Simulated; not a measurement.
Two G0W0 runs on Ge3N4 (P6_3/m).

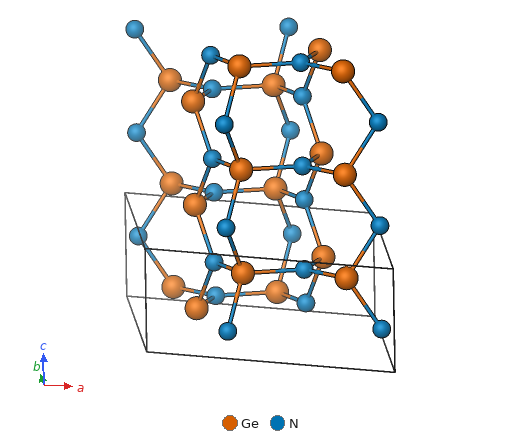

The structure (germanium orange, nitrogen blue). 1×1×3 cells are drawn.

```
Ge N
1.0
     8.05093    0.00000    0.00000
    -4.02547    6.97231    0.00000
     0.00000    0.00000    3.08352
Ge N
6 8
Direct
  0.82915 0.23548 0.75000
  0.59366 0.82915 0.25000
  0.23548 0.40634 0.25000
  0.76452 0.59366 0.75000
  0.40634 0.17085 0.75000
  0.17085 0.76452 0.25000
  0.66667 0.33333 0.75000
  0.33333 0.66667 0.25000
  0.66963 0.97272 0.75000
  0.69691 0.66963 0.25000
  0.97272 0.30309 0.25000
  0.02728 0.69691 0.75000
  0.33037 0.02728 0.25000
  0.30309 0.33037 0.75000
```

The cell and positions are those that the Materials Project relaxed with its own functionals (PBE, PBE+U or r2SCAN), kept fixed. PAW set soft_2, made with PBE.

The first (start PBE, 3×3×4 mesh, 795 empty bands, screening to 160 eV; 1 × NVIDIA H100 80GB HBM3 (shared by 6 runs) with 2 threads of AMD EPYC 7R13 (Zen 3), shared host) gave, on its mesh: starting gap 2.16 eV, G0W0 gap 3.64 eV, RPA ε∞ (mean) 5.08, 39 s.

The second changes empty bands from 795 to 130 and screening cutoff (eV) from 160.0 to 48. What does it give?

It gave: starting gap 2.16 eV, G0W0 gap 3.47 eV, RPA ε∞ (mean) 5.21, 8.4 s. The G0W0 gap moves by −0.17 eV, +0.00 eV from the start and −0.17 eV from the correction. Σc changes by +0.67 eV at the valence top and +0.50 eV at the conduction bottom, and Σx − Vxc between them by +0.00 eV.

Limits: not at the basis limit; no spin-orbit coupling; coarse k mesh.

[Paths, hosts, dates, memory and timing lines, banners, echoed tables and standing remarks are left out of the program output.]

[Logs are printed without paths, hosts, clocks, repeated set-up lines and the standing remarks that a program may print on its own settings, such as how far it seeks lower states.]

[Runs of the session that timed out or met a known fault of the program may be left out.]

[Cells called generated may have been cut or substituted from an entry of the Crystallography Open Database or the Materials Project.]

[Hosts, paths, dates, database ids (printed as entryN), source tags and the programs' standing remarks are cut or masked in the printed files.]
